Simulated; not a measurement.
## Pa (I4/mmm, 1 atom in the cell): heat capacity C_V against temperature, fitted and tested on a withheld row

System: Pa (I4/mmm, 1 atom in the cell), 1 Pa in the cell. Cell as run: a = 3.218, b = 3.218, c = 3.218 Å, angles 104.3, 104.3, 120.4°, 1 atoms. From the study “Pa (I4/mmm, 1 atom in the cell): phonons and vibrational spectra”.

Method: DFT PBEsol, scalar-relativistic, plane waves, PAW. Settings shared by all rows: cutoff 420 eV, 16×16×16 k-mesh, 4×4×4 q-mesh, Methfessel-Paxton occupations, smearing width 0.2 eV. The volume was held at that of the database entry and not relaxed, so the modes belong to a cell under -6.10 GPa at this level. Spin-orbit coupling is left out, which can matter for the heavy elements here. These are harmonic frequencies at zero temperature: anharmonic shifts, linewidths and thermal expansion are left out.

Harmonic thermodynamic functions per atom, from the density of states. Interpolated from a 4×4×4 q mesh.

The table, with one value held back:

```csv
temperature (K),heat capacity C_V (J/mol-atom/K)
0,0.00
50,16.48
100,22.31
200,?
300,24.63
400,24.76
```

**Question.** What heat capacity C_V should the row at temperature = 200 K hold? Fit a suitable law to the other rows.

**Law.** At high temperature the harmonic heat capacity approaches 3R as C_V = 3R (1 − Θ²/20T²), a straight line in 1/T², with Θ the second-moment Debye temperature. Only rows above 0.85 × 3R are used. In symbols, C_V = c0 + c1 (10⁴/T²), with heat capacity C_V in J/mol-atom/K.

**Fit.** Least squares on 3 rows: the means are 0.391203 for 10⁴/T² and 23.9 for the value; the sums about the means are Sxx = 0.557132 and Sxy = -1.45514. So c1 = Sxy/Sxx = -2.6118 and c0 = 23.9 − c1 × 0.391203 = 24.9218.

```csv
temperature (K),10⁴/T²,computed,fit,computed − fit
100,1,22.31,22.310,0.000
300,0.11111,24.63,24.632,-0.002
400,0.0625,24.76,24.759,0.001
```

The intercept, 24.92, stands against 3R = 24.94 J/(mol K). From the slope, Θ = √(−20 × 10⁴ c1 / c0) = 145 K. The 1/T⁴ term that the line leaves out flattens the slope, so this Θ is somewhat low.

**Prediction.** At temperature = 200 K, 10⁴/T² = 0.25, so the law predicts 24.269 J/mol-atom/K. The computed value is 24.24 J/mol-atom/K, 0.029 below the prediction (0.1 % of it). The row lies between fitted rows, so this is an interpolation.

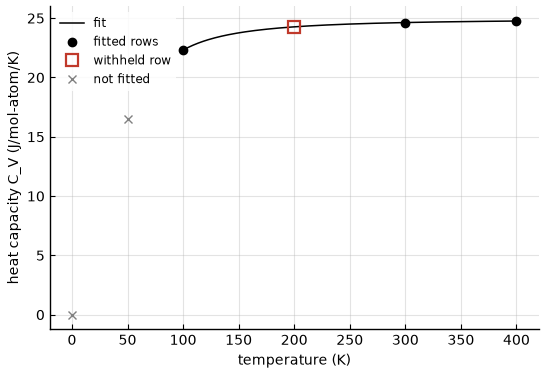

The rows, the fitted law and the withheld row.

Cost of the run (DFPT phonons, PBEsol, Pa, 1 atom, k-mesh 16×16×16, cutoff 420 eV, q-mesh 4×4×4): 2.5 min of wall time on 8 threads of AMD EPYC 7B13 (Zen 3), shared host.

[Logs are printed without paths, hosts, clocks, repeated set-up lines and the standing remarks that a program may print on its own settings, such as how far it seeks lower states.]

[Hosts, paths, dates, database ids (printed as entryN), source tags and the programs' standing remarks are cut or masked in the printed files.]
